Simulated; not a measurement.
# SrCd₂P₂ seen along its three axes

SrCd₂P₂ in the trigonal space group P3̄m1; a = 4.262 Å and c = 7.095 Å. The picture shows the structure after relaxing cell and atoms with LDA.

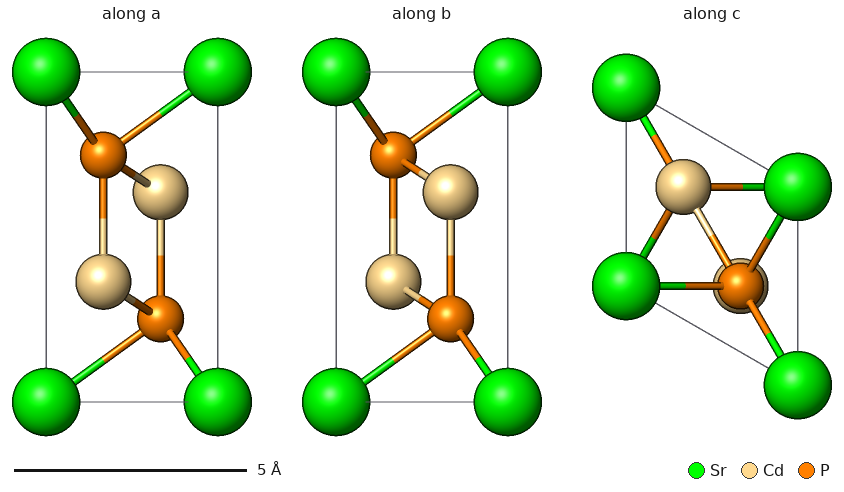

Down c the outline of the cell is a rhombus with angles of 60° and 120°, 4.26 Å on a side. The other two views show the cell's height c = 7.09 Å.

Atoms that lie behind one another merge in such a view: the 12 balls drawn show at 8 places down a, 8 places down b and 6 places down c.

The structure is taken as given: this run doesn't tell whether it is the form that the compound takes at room conditions.

Run time: 7.7 s on 4 threads of Arm Neoverse V2, shared host (cell relaxation, LDA, SrCd2P2, 5 atoms, k-mesh 7×7×4, cutoff 420 eV).
